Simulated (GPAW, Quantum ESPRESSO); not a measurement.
The O K edge of atom 5 in YOF (R-3m), with 3 Y at 2.24 Å and 1 Y at 2.35 Å (distorted tetrahedral, site symmetry 3m), was computed in 2 ways: full core hole (charged cell) and no core hole. Program and functional: GPAW, LDA, Gaussian full width 0.9 eV up to 4 eV, rising linearly to 3.5 eV at 25 eV; cells of 6 and 18 atoms (the run without a hole in the smaller).

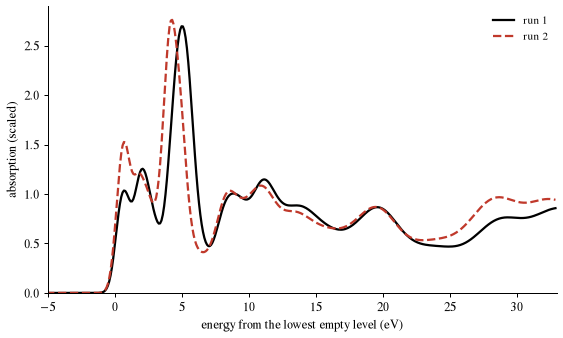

Each run is counted from its own lowest empty level or Fermi level and scaled to a mean of 1 over its first 20 eV.

Q: Which run is which?

Run 1: no core hole (area from −2 to 6 eV 8.3, main maxima 0.7 eV (1.03), 2.1 eV (1.25), 5.0 eV (2.69) and 11.2 eV (1.15)). Run 2: full core hole (charged cell) (area from −2 to 6 eV 8.9, main maxima 0.7 eV (1.53), 4.3 eV (2.76), 8.6 eV (1.03) and 10.9 eV (1.08)). With each curve scaled to its own mean, the area from −2 to 6 eV with the hole is 8.9 against 8.3, and the centre of weight from −1 to 20 eV moves by -0.3 eV (first and strongest maxima below 20 eV: 0.7 eV (1.03), 2.1 eV (1.25), 5.0 eV (2.69) and 11.2 eV (1.15) without the hole, 0.7 eV (1.53), 4.3 eV (2.76) and 10.9 eV (1.08) with it), while the pattern of peaks shifts by -0.6 eV; the shape changes all the same, by 34 % r.m.s.

Wall times of the underlying runs (GPAW, LDA, YOF, cutoff 500 eV), all on 4 MPI ranks of Arm Neoverse V2, shared host:

| run | atoms | k-mesh | spectrum's k-mesh | empty bands | core hole | wall time |
| --- | --- | --- | --- | --- | --- | --- |
| SCF | 6 | 8×8×8 | – | – | – | 2.1 min |
| core-level spectrum | 6 | 8×8×8 | 6×6×6 | 60 | – | 3.4 min |
| core-level spectrum | 18 | 3×3×3 | 4×4×3 | 173 | FCH | 5 min |

[Hosts, paths, dates, database ids (printed as entryN), source tags and the programs' standing remarks are cut or masked in the printed files.]

[Lists of maxima count a maximum above −3 eV only where it reaches 4 % of the highest in the window and stands out from its surroundings by 2 % of it (1.5 % where it reaches 55 %); shoulders and weaker maxima are passed over, and of the rest the first, up to two pre-edge ones and the few strongest are named.]

[This study's Quantum ESPRESSO runs used version 7.5.]
